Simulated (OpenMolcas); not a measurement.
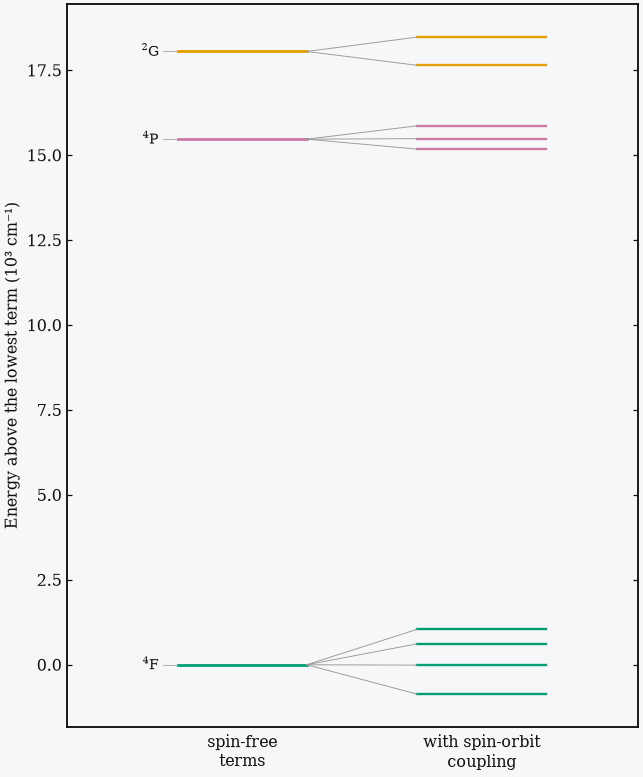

*Terms of Co²⁺ without and with spin-orbit coupling; the J values are left off.*

⁴F (at 0) splits over 1,910 cm⁻¹ into J = 9/2, 7/2, 5/2, 3/2 from the bottom up (inverted); ⁴P (at 15,500 cm⁻¹) splits over 686 cm⁻¹ into J = 5/2, 3/2, 1/2 from the bottom up (inverted); ²G (at 18,100 cm⁻¹) splits over 831 cm⁻¹ into J = 9/2, 7/2 from the bottom up (inverted). The ground level lies 866 cm⁻¹ below the lowest term.

**Co²⁺: multiconfigurational calculation**

System: Co²⁺.
Method: state-averaged XMS-CASPT2, IPEA shift 0, sigma1 shift 0.3 hartree, active space 7 electrons in the shell 3d, basis ANO-RCC-VTZP, DKH2 scalar Hamiltonian, spin-orbit coupling by RASSI with atomic mean-field integrals (OpenMolcas).

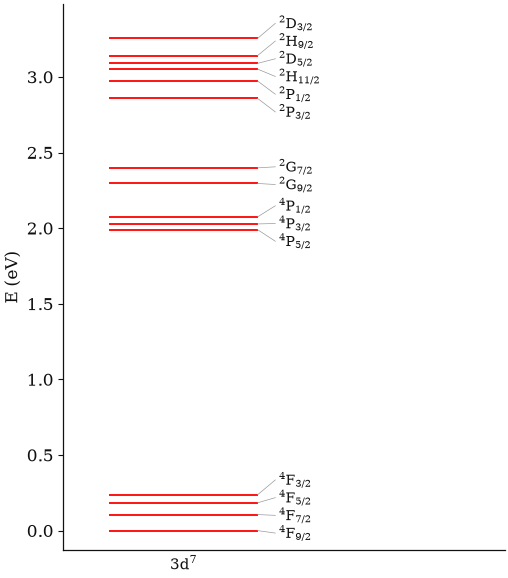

*Level diagram of Co²⁺.*

The lowest level is 3d⁷ ⁴F₉/₂. The first excited level, 3d⁷ ⁴F₇/₂, lies at 0.106 eV. The ground term spreads over 0.237 eV in the order J = 9/2, 7/2, 5/2, 3/2, an inverted multiplet. All levels drawn have even parity, so no electric dipole line joins them. The leading LS term holds 97 % of a level on average. The ground level has g = 1.334. Spin-orbit coupling puts the ground level 0.107 eV below the lowest spin-free term.

| Configuration | Level | E (eV) | LS purity (%) |
| --- | --- | --- | --- |
| 3d⁷ | ⁴F₉/₂ | 0 | 100 |
| 3d⁷ | ⁴F₇/₂ | 0.1061 | 100 |
| 3d⁷ | ⁴F₅/₂ | 0.1839 | 100 |
| 3d⁷ | ⁴F₃/₂ | 0.2370 | 100 |
| 3d⁷ | ⁴P₅/₂ | 1.990 | 100 |
| 3d⁷ | ⁴P₃/₂ | 2.028 | 98 |
| 3d⁷ | ⁴P₁/₂ | 2.075 | 99 |
| 3d⁷ | ²G₉/₂ | 2.295 | 98 |
| 3d⁷ | ²G₇/₂ | 2.399 | 100 |
| 3d⁷ | ²P₃/₂ | 2.858 | 83 |
| 3d⁷ | ²P₁/₂ | 2.973 | 99 |
| 3d⁷ | ²H₁₁/₂ | 3.052 | 100 |
| 3d⁷ | ²D₅/₂ | 3.090 | 100 |
| 3d⁷ | ²H₉/₂ | 3.141 | 98 |
| 3d⁷ | ²D₃/₂ | 3.255 | 85 |

These pictures come from the run below.

## The input
```
&GATEWAY
Coord
1

Co 0.0 0.0 0.0
Basis=ANO-RCC-VTZP
Group=XYZ
NoMove
AngMom=0.0 0.0 0.0
AMFI
&SEWARD
&RASSCF
FileOrb=start.orb
Symmetry=1
Spin=4
nActEl=7 0 0
Inactive=3 6
Ras2=5 0
CIRoot=10 10 1
SDav=10
CIMx=300
Iter=120 100
PrWF=0.3
OrbListing=Nothing
MaxOrb=0
Atom
>>> COPY $Project.JobIph JOB001
&RASSCF
FileOrb=start.orb
Symmetry=1
Spin=2
nActEl=7 0 0
Inactive=3 6
Ras2=5 0
CIRoot=40 40 1
SDav=40
CIMx=300
Iter=120 100
PrWF=0.3
OrbListing=Nothing
MaxOrb=0
Atom
CIOnly
>>> COPY $Project.JobIph JOB002
&RASSI
NrOfJobIphs=2 10 28
1 2 3 4 5 6 7 8 9 10
1 2 3 4 5 6 7 8 9 10 11 12 13 14 15 16 17 18 19 20 21 22 23 24 25 26 27
28
IphNames
JOB001
JOB002
EJob
SpinOrbit
DIPRint=1.0
SOCoupling=1000.0
Subsets=2
MEES
Property=10
'ANGMOM' 1 'ANGMOM' 2 'ANGMOM' 3 'MLTPL  1' 1 'MLTPL  1' 2 'MLTPL  1' 3
'AMFI' 1 'AMFI' 2 'AMFI' 3 'MLTPL  2' 6
SOProperty=3
'ANGMOM' 1 'ANGMOM' 2 'ANGMOM' 3
>>> COPY JOB001 $Project.JobIph
&CASPT2
XMultistate=10 1 2 3 4 5 6 7 8 9 10
Frozen=3 6
IPEA=0.0
Sig1=0.3
MaxIter=60
WThr=0.0 0.3 0.05
PrWF=0.5
NoMix
>>> COPY JOB002 $Project.JobIph
&CASPT2
XMultistate=28 1 2 3 4 5 6 7 8 9 10 11 12 13 14 15 16 17 18 19 20 21 22
23 24 25 26 27 28
Frozen=3 6
IPEA=0.0
Sig1=0.3
MaxIter=60
WThr=0.0 0.3 0.05
PrWF=0.5
NoMix
```

The file start.orb holds starting orbitals from an earlier step. A driver script formed the levels outside the program, from RASSI's spin-orbit matrix and the CASPT2 energies (for multi-state variants, the effective Hamiltonian), averaged over the components of each term or state. The log and the time are those of the CASPT2 step.

Run as:
```bash
OMP_NUM_THREADS=1 MOLCAS_MEM=2252 MOLCAS_PROJECT=a pymolcas a.inp > a.log  # once for each step of the input, in one work folder
```

## Output (extracts)
```
--- CASPT2 ---
Orbital specifications:
      -----------------------

      Symmetry species                           1   2
                                                ag  au
      Frozen orbitals                            3   6
      Inactive orbitals                          0   0
      Active orbitals                            5   0
      Secondary orbitals                        22  23
      Deleted orbitals                           0   0
      Number of basis functions                 30  29
Type of calculation                        XMS-CASPT2
      Fock operator                              state-average
      IPEA shift                                 0.00
      Real shift                                 0.00
      Imaginary shift                            0.00
      Sigma^1 regularizer                        0.30
      The input orbitals will be transformed to quasi-canonical
      The input states will be rotated to diagonalize the Fock operator
Reference energy:       -1391.0088818490
      E2 (Non-variational):      -0.2032053438
      Shift correction:          -0.0000376533
      E2 (Variational):          -0.2032429971
      Total energy:           -1391.2121248461
      Residual norm:              0.0000005314
      Reference weight:           0.95941
      Contributions to the CASPT2 correlation energy
      Active & Virtual Only:         -0.2032053438
      One Inactive Excited:           0.0000000000
      Two Inactive Excited:           0.0000000000
Reference energy:       -1391.0088818490
      E2 (Non-variational):      -0.2024170992
      Shift correction:          -0.0000366135
      E2 (Variational):          -0.2024537127
      Total energy:           -1391.2113355616
      Residual norm:              0.0000005085
      Reference weight:           0.95956
      Contributions to the CASPT2 correlation energy
      Active & Virtual Only:         -0.2024170992
      One Inactive Excited:           0.0000000000
      Two Inactive Excited:           0.0000000000
::    XMS-CASPT2 Root  1     Total energy:  -1391.20955243
::    XMS-CASPT2 Root  2     Total energy:  -1391.20954151
::    XMS-CASPT2 Root  3     Total energy:  -1391.20952952
::    XMS-CASPT2 Root  4     Total energy:  -1391.20951761
::    XMS-CASPT2 Root  5     Total energy:  -1391.20948107
::    XMS-CASPT2 Root  6     Total energy:  -1391.20946442
::    XMS-CASPT2 Root  7     Total energy:  -1391.20941844
::    XMS-CASPT2 Root  8     Total energy:  -1391.13902616
::    XMS-CASPT2 Root  9     Total energy:  -1391.13900780
::    XMS-CASPT2 Root 10     Total energy:  -1391.13895736
--- CASPT2 ---
Orbital specifications:
      -----------------------

      Symmetry species                           1   2
                                                ag  au
      Frozen orbitals                            3   6
      Inactive orbitals                          0   0
      Active orbitals                            5   0
      Secondary orbitals                        22  23
      Deleted orbitals                           0   0
      Number of basis functions                 30  29
Type of calculation                        XMS-CASPT2
      Fock operator                              state-average
      IPEA shift                                 0.00
      Real shift                                 0.00
      Imaginary shift                            0.00
      Sigma^1 regularizer                        0.30
      The input orbitals will be transformed to quasi-canonical
      The input states will be rotated to diagonalize the Fock operator
Reference energy:       -1390.9243451726
      E2 (Non-variational):      -0.2062635285
      Shift correction:          -0.0000278878
      E2 (Variational):          -0.2062914163
      Total energy:           -1391.1306365889
      Residual norm:              0.0000004298
      Reference weight:           0.95988
      Contributions to the CASPT2 correlation energy
      Active & Virtual Only:         -0.2062635285
      One Inactive Excited:           0.0000000000
      Two Inactive Excited:           0.0000000000
Reference energy:       -1390.9243451726
      E2 (Non-variational):      -0.2062133168
      Shift correction:          -0.0000281455
      E2 (Variational):          -0.2062414622
      Total energy:           -1391.1305866348
      Residual norm:              0.0000004903
      Reference weight:           0.95982
      Contributions to the CASPT2 correlation energy
      Active & Virtual Only:         -0.2062133168
      One Inactive Excited:           0.0000000000
      Two Inactive Excited:           0.0000000000
::    XMS-CASPT2 Root  1     Total energy:  -1391.12725446
::    XMS-CASPT2 Root  2     Total energy:  -1391.12724629
::    XMS-CASPT2 Root  3     Total energy:  -1391.12724307
::    XMS-CASPT2 Root  4     Total energy:  -1391.12723912
::    XMS-CASPT2 Root  5     Total energy:  -1391.12723014
::    XMS-CASPT2 Root  6     Total energy:  -1391.12722700
::    XMS-CASPT2 Root  7     Total energy:  -1391.12721991
::    XMS-CASPT2 Root  8     Total energy:  -1391.12721234
::    XMS-CASPT2 Root  9     Total energy:  -1391.12720508
::    XMS-CASPT2 Root 10     Total energy:  -1391.10618333
::    XMS-CASPT2 Root 11     Total energy:  -1391.10617334
::    XMS-CASPT2 Root 12     Total energy:  -1391.10616584
::    XMS-CASPT2 Root 13     Total energy:  -1391.10007467
::    XMS-CASPT2 Root 14     Total energy:  -1391.10007448
::    XMS-CASPT2 Root 15     Total energy:  -1391.10006926
::    XMS-CASPT2 Root 16     Total energy:  -1391.10006071
::    XMS-CASPT2 Root 17     Total energy:  -1391.10005384
::    XMS-CASPT2 Root 18     Total energy:  -1391.10005133
::    XMS-CASPT2 Root 19     Total energy:  -1391.10004568
::    XMS-CASPT2 Root 20     Total energy:  -1391.10004372
::    XMS-CASPT2 Root 21     Total energy:  -1391.10003216
::    XMS-CASPT2 Root 22     Total energy:  -1391.10002942
::    XMS-CASPT2 Root 23     Total energy:  -1391.10001367
::    XMS-CASPT2 Root 24     Total energy:  -1391.09859509
::    XMS-CASPT2 Root 25     Total energy:  -1391.09857838
::    XMS-CASPT2 Root 26     Total energy:  -1391.09856425
::    XMS-CASPT2 Root 27     Total energy:  -1391.09855875
::    XMS-CASPT2 Root 28     Total energy:  -1391.09854483
```

## Results in brief

- outcome: converged
- lowest level: 3d⁷ ⁴F₉/₂
- first excited level: 3d⁷ ⁴F₇/₂, 856 cm⁻¹ (measured: 841)
- energy of the lowest spin-free term: −1391.20950 hartree
- energy of the lowest spin-orbit level: −1391.21345 hartree
- CASPT2 correlation energy: −0.2006 hartree
- largest spread among components of a term: 29.4 cm⁻¹
- lowest reference weight: 0.958
- hardware: 1 thread of Arm Neoverse V2, 24 GiB of memory available, shared host
- wall time: 2 s

## Remarks

To bear in mind: spin-free states above about 43,000 cm⁻¹ are left out of the spin-orbit step; only configurations of the active space are included.
